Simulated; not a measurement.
# Where Lu_Zn puts its levels in the gap of ZnS (F-43m)

Charge states of Lu_Zn in ZnS (F-43m), set against the band edges. Model: a cell of 54 host atoms with 1 Zn taken out and 1 Lu put in.

Method: place-levels on r2SCAN runs: charge-transition levels and formation energies with image-charge correction and potential alignment at the atomic sites; PAW set soft_1.

**Measured values to reproduce.**

For ZnS, zincblende (literature value, sample not described, 19 K), “Electronic, vibrational, and thermodynamic properties of ZnS (zincblende and rocksalt structure)” (2009, arxiv:0911.5022) quotes earlier work: band gap (direct gap E0 at Gamma) 3.85 eV [literature value at 19 K; includes electron-phonon renormalization, which the paper puts …].

## Step 1: The structure

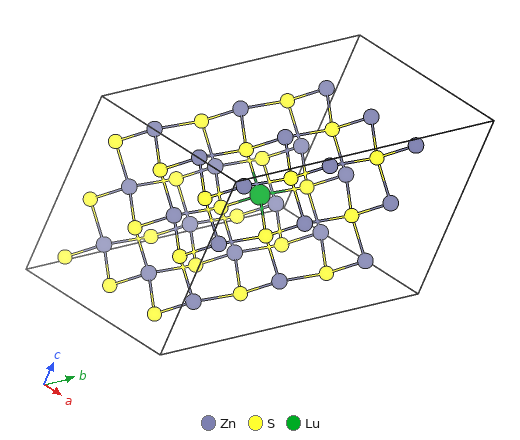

The cell as given, slightly off an axis (zinc blue, sulfur yellow, lutetium green).

The cell holds 54 atoms: 26 Zn, 27 S and 1 Lu. Its edges and angles: a = 11.435 Å, b = 11.435 Å, c = 11.435 Å, α = 60.0°, β = 60.0°, γ = 60.0°. It derives from ZnS (space group F-43m). Nearest the centre at fractional (0.667, 0.333, 0.667): Lu47 at 0.00 Å, S22 at 2.33 Å, S40 at 2.33 Å, S24 at 2.33 Å, S28 at 2.33 Å, Zn43 at 3.81 Å, Zn35 at 3.81 Å, Zn11 at 3.81 Å.

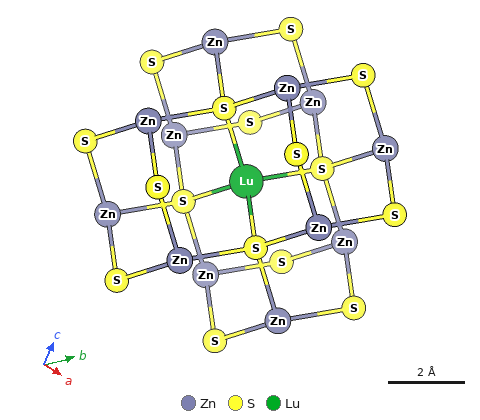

The atoms within 5 Å of the centre.

Known beforehand: the electronic dielectric constant, 6.09, and the static one, 9.21, computed on the host (DFPT, PBEsol, on the r2SCAN cell), and a cell off the functional's own equilibrium shifts the ionic part.

The cell's shortest repeat is 11.4 Å.

## Step 2: What was run first

Levels follow from differences of total energies between charge states, each relaxed by itself.

Random displacements of about 0.05 Å break the site symmetry at the start, so that the relaxation can reach a distorted minimum if there is one. Forces are taken at one point at (¼, ¼, ¼). The cell holds 1 electron more than the neutral one, with a uniform background that keeps it neutral on the whole.

The sampling was tested on the host first: at the k-points planned (1x1x1 shifted 0.25 0.25 0.25) its energy lies 0.049 eV an atom from the dense-mesh value, so the final energies take a denser sampling.

One state's input; the others differ in charge, spin, start and seed, and in occupations where the table says so.

File qm1.relax/input.yaml:

```yaml
crystal:
  lattice:
    - [0.0, 8.08548368, 8.08548368]
    - [8.08548368, 0.0, 8.08548368]
    - [8.08548368, 8.08548368, 0.0]
  atoms:
    - { symbol: Zn, position: [0.0, 0.0, 0.0] }
    - { symbol: S, position: [0.25, 0.25, 0.25] }
[... 2 atom lines left out ...]
    - { symbol: Zn, position: [0.0, 0.0, 0.66666667] }
[... 3 atom lines left out ...]
    - { symbol: Zn, position: [0.0, 0.33333333, 0.33333333] }
    - { symbol: S, position: [0.25, 0.58333333, 0.58333333] }
    - { symbol: Zn, position: [0.0, 0.33333333, 0.66666667] }
[... 10 atom lines left out ...]
    - { symbol: S, position: [0.58333333, 0.25, 0.58333333] }
[... 1 atom line left out ...]
    - { symbol: S, position: [0.58333333, 0.25, 0.91666667] }
    - { symbol: Zn, position: [0.33333333, 0.33333333, 0.0] }
[... 2 atom lines left out ...]
    - { symbol: S, position: [0.58333333, 0.58333333, 0.58333333] }
    - { symbol: Zn, position: [0.33333333, 0.33333333, 0.66666667] }
[... 5 atom lines left out ...]
    - { symbol: Zn, position: [0.33333333, 0.66666667, 0.66666667] }
    - { symbol: S, position: [0.58333333, 0.91666667, 0.91666667] }
    - { symbol: Zn, position: [0.66666667, 0.0, 0.0] }
[... 2 atom lines left out ...]
    - { symbol: S, position: [0.91666667, 0.25, 0.58333333] }
    - { symbol: Zn, position: [0.66666667, 0.0, 0.66666667] }
[... 1 atom line left out ...]
    - { symbol: Zn, position: [0.66666667, 0.33333333, 0.0] }
    - { symbol: S, position: [0.91666667, 0.58333333, 0.25] }
    - { symbol: Zn, position: [0.66666667, 0.33333333, 0.33333333] }
[... 1 atom line left out ...]
    - { symbol: Lu, position: [0.66666667, 0.33333333, 0.66666667] }
[... 3 atom lines left out ...]
    - { symbol: Zn, position: [0.66666667, 0.66666667, 0.33333333] }
[... 1 atom line left out ...]
    - { symbol: Zn, position: [0.66666667, 0.66666667, 0.66666667] }
    - { symbol: S, position: [0.91666667, 0.91666667, 0.91666667] }
  host:
    repeats: [3, 3, 3]
    atoms:
      - { symbol: Zn, position: [0.0, 0.0, 0.0] }
      - { symbol: S, position: [0.75, 0.75, 0.75] }
total_charge: -1
basis:
  ecutwfc: 500
  xc_grid: 2
hamiltonian:
  xc: r2scan
  pseudopotentials: { kind: paw, paw: { folder: soft_1 } }
kpoints:
  mp_grid: { grid: [1, 1, 1], shift: [0.25, 0.25, 0.25] }
scf:
  occupations: { method: fixed }
  max_iter: 60
output:
  forces: true
  charged_corrections:
    epsilon: 6.09
    static_epsilon: 9.21
    defect_position: [0.666667, 0.333333, 0.666667]
relax:
  f_tol: 0.02
  max_steps: 80
  random_displacement: { amplitude: 0.05, seed: 9297 }
checkpoint:
  write: "../qm1.relax.run"
  compress: false
  write_wavefunctions: true
  write_every: 100000
```

Run with:

```bash
$ dft run input.yaml --threads 4 --pin off --max-ram 15073MiB --backend cpu --events-out ev --progress --plain --runs-dir out
```

The relaxed structure is kept and the sampling changed to a 2×2×2 shifted mesh.

The run of this state that the levels use, under r2SCAN:

File qm1.point/input.yaml:

```yaml
crystal:
  checkpoint: "../qm1.relax.run"
  host: checkpoint
total_charge: -1
basis:
  ecutwfc: 500
  xc_grid: 2
hamiltonian:
  xc: r2scan
  pseudopotentials: { kind: paw, paw: { folder: soft_1 } }
kpoints:
  mp_grid: { grid: [2, 2, 2], shift: [0.5, 0.5, 0.5] }
scf:
  occupations: { method: fermi_dirac, width: 0.01 }
  max_iter: 60
output:
  forces: true
  eigenvalues: true
  charged_corrections:
    epsilon: 6.09
    static_epsilon: 9.21
    defect_position: [0.666667, 0.333333, 0.666667]
  eigenstates: { localisation: true }
  populations: true
  band_densities: [{ bands: [v1, v1] }, { bands: [c1, c1] }]
  write_density: true
  write_potential: true
  volumetric_format: npy
checkpoint:
  read: "../qm1.relax.run"
  write: "../qm1.point.run"
  compress: false
  write_wavefunctions: false
  write_every: 100000
```

Relaxations under r2SCAN at one point at (¼, ¼, ¼); times on 4 threads of Arm Neoverse V2, shared host:

```
charge  moment (μB)  occupations    outcome  steps  largest displacement against the far atoms (Å)     time
    −1            0        fixed  converged      7                                            0.19  3.9 min
     0            1        fixed  converged      4                                            0.19  5.6 min
    +1            0        fixed  converged      7                                            0.20  3.9 min
    −1            2        fixed  converged     19                                            0.50   26 min
```

Single points under r2SCAN at a 2×2×2 shifted mesh; times on 4 threads of Arm Neoverse V2, shared host:

```
charge  moment (μB)  occupations    outcome     time
    −1            0  fermi-dirac  converged  4.2 min
     0            1  fermi-dirac  converged  7.4 min
    +1            0  fermi-dirac  converged  3.3 min
    −1            2  fermi-dirac  converged  7.6 min
```

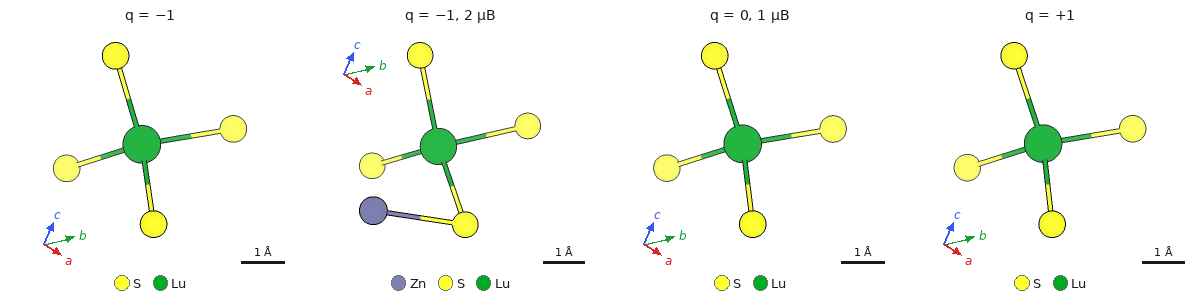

The structures near the centre after relaxation with r2SCAN, by charge.

Distances (Å) from Lu47 to the nearest atoms after relaxation with r2SCAN:

```
charge  moment (μB)      1.      2.      3.      4.       5.       6.
    −1            0  S 2.50  S 2.51  S 2.51  S 2.51  Zn 3.86  Zn 3.86
    −1            2  S 2.51  S 2.52  S 2.53  S 2.63  Zn 3.10  Zn 3.71
     0            1  S 2.51  S 2.51  S 2.51  S 2.51  Zn 3.85  Zn 3.85
    +1            0  S 2.51  S 2.51  S 2.51  S 2.52  Zn 3.83  Zn 3.83
```

## Step 3: Levels against the band edges, r2SCAN

A charged cell interacts with its images and the background, and its potential has another zero than the host's. place-levels removes the first by a point-charge model, screened by the static dielectric constant since the ions have relaxed around the charge, and the second by comparing potentials at atoms far from the defect.

The host is a run of the defect-free crystal in the same cutoffs, grids and k-points, so that basis and sampling errors cancel in part in the differences. The host is run in a cell of 2 atoms on a matching mesh. Its band edges are searched through the zone by a band path, so the gap is smaller than, or equal to, that on the mesh. Chemical potentials are energies per atom of Zn (hcp) and Lu (hcp), run with the same functional and cutoff.

File levels.point.yaml:

```yaml
host:
  run: host.point.run
states: [qm1.point.run, q0_M1.point.run, qp1.point.run, qm1_M2.point.run]
geometry_from:
  qm1.point.run: qm1.relax.run
  q0_M1.point.run: q0_M1.relax.run
  qp1.point.run: qp1.relax.run
  qm1_M2.point.run: qm1_M2.relax.run
  host.point.run: host.relax.run
chemical_potentials:
  Zn:
    energy: -3325.676395
    dataset: "<sha256 of the dataset>"
  Lu:
    energy: -14744.268682
    dataset: "<sha256 of the dataset>"
epsilon: 6.09
static_epsilon: 9.21
vertical:
  - { from: qm1.point.run, to: qm1.point_neutral.run }
  - { from: qp1.point.run, to: qp1.point_neutral.run }
  - { from: qm1_M2.point.run, to: qm1_M2.point_neutral.run }
```

Run with:

```bash
$ dft place-levels levels.point.yaml -- --threads 4 --pin off --max-ram 15073MiB
```

Numbers of over 12 decimals in the logs are rounded to 6 here.

Output:

```text
[... repeated set-up lines and file paths are left out, and long positions are rounded to six places ...]
(+1/0) 2.701 eV above the valence edge (+3.264 eV without the band-filling correction), in the conduction band
(0/-1) 3.165 eV above the valence edge (+3.630 eV without the band-filling correction), in the conduction band
formation energy of charge +1: -3.080 eV with the Fermi level at the valence edge
formation energy of charge 0: -0.380 eV with the Fermi level at the valence edge
formation energy of charge -1: +2.785 eV with the Fermi level at the valence edge
vertical -1 to 0: no energy, since no alignment is typed
  the change from vertical[0].from (qm1.point.run) to vertical[0].to (qm1.point_neutral.run): by its potential at epsilon 6.09 it stands at 0.664 0.328 0.665, with an rms radius of about 5.0 Å (2.9 2.9 2.9 Å across the planes of the cell's vectors); [...]
vertical +1 to 0: no energy, since no alignment is typed
  the change from vertical[1].from (qp1.point.run) to vertical[1].to (qp1.point_neutral.run): by its potential at epsilon 6.09 it stands at 0.662 0.327 0.662, with an rms radius of about 4.0 Å (2.3 2.3 2.3 Å across the planes of the cell's vectors); [...]
vertical -1 to 0: no energy, since no alignment is typed
  the change from vertical[2].from (qm1_M2.point.run) to vertical[2].to (qm1_M2.point_neutral.run): by its potential at epsilon 6.09 it stands at 0.684 0.318 0.656, with an rms radius of about 4.2 Å (2.5 2.2 2.5 Å across the planes of the cell's vectors); [...]
  edges by r2scan, gap 2.696 eV; the host is sampled to repeats of 22.87 Å
  the defect's cells are sampled to repeats of 22.87 Å, like sampling
  charge +1: -125730.4719 eV with its correction of +0.471 eV, at epsilon 9.21, aligned at sites: +0.2494 eV, mean over 19 atomic sites at or beyond 5.72 Å from the defect at [0.6667, 0.3333, 0.6667], with +0.000000 for the charge's moments and without [...]
  charge 0: +0.000 eV for its dipole among its images, +0.000 omitted
  charge -1: -125712.3942 eV with its correction of -0.127 eV, at epsilon 9.21, aligned at sites: +0.3484 eV, mean over 19 atomic sites at or beyond 5.72 Å from the defect at [0.6667, 0.3333, 0.6667], with +0.000016 for the charge's moments and without [...]
  charge -1: states[0] (qm1.point.run) stands 0.031 eV higher, with a moment of 0.00 μB against 2.00
  of states[2] (qp1.point.run): it parts from the run at its places by a charge that spreads by about 2.3 Å along one vector (1.6 Å or more is wide), by its potential at epsilon 6.09, taken for that of held ions (one typed too small widens it), where the cell [...]
  of states[1] (q0_M1.point.run): a band-filling correction moves a carrier to the host's band edge, which changes its energy by -0.563 eV; [...]
  of states[3] (qm1_M2.point.run): how wide its charge is, is not read beside other atoms or cores, and a band state would take no correction. [...]
  of states[0] (qm1.point.run): how wide its charge is, is not read beside other atoms or cores, and a band state would take no correction. [...]
  of vertical[0].from (qm1.point.run): it parts from the run at its places by a charge that spreads by about 2.9 Å along one vector (1.6 Å or more is wide), by its potential at epsilon 6.09, taken for that of held ions (one typed too small widens it), where [...]
  of vertical[0].to (qm1.point_neutral.run): its moments are held at its close (magnetization.spin_locking), by a field of 0.210 eV a Bohr magneton, and its energy and levels are of the state that this holds: a run that lets them go can end lower; [...]
  of vertical[1].from (qp1.point.run): it parts from the run at its places by a charge that spreads by about 2.3 Å along one vector (1.6 Å or more is wide), by its potential at epsilon 6.09, taken for that of held ions (one typed too small widens it), where [...]
  of vertical[1].to (qp1.point_neutral.run): its moments are held at its close (magnetization.spin_locking), by a field of 0.211 eV a Bohr magneton, and its energy and levels are of the state that this holds: a run that lets them go can end lower; [...]
  of vertical[2].from (qm1_M2.point.run): its moments are held at its close (magnetization.spin_locking), by a field of 0.311 eV a Bohr magneton, and its energy and levels are of the state that this holds: a run that lets them go can end lower; [...]
  of vertical[2].to (qm1_M2.point_neutral.run): stability_check_not_made
```

Run time: 0.38 s. Hardware: 4 threads of Arm Neoverse V2, shared host.

(Part 1 of 2 ends here.)

[Logs are printed without paths, hosts, clocks, repeated set-up lines and the standing remarks that a program may print on its own settings, such as how far it seeks lower states.]

[Hosts, paths, dates, database ids (printed as entryN), source tags and the programs' standing remarks are cut or masked in the printed files.]

[Where a table of states has a column of steps, it counts the stored structures, which are thinned; the runs took as many ionic steps or more.]

[A defect's name tells the site on which it was built; relaxed atoms can leave that site.]

[For some hosts the program warned that the k-mesh of the response run may be too coarse for force constants and the static dielectric constant; such warnings are not shown here.]
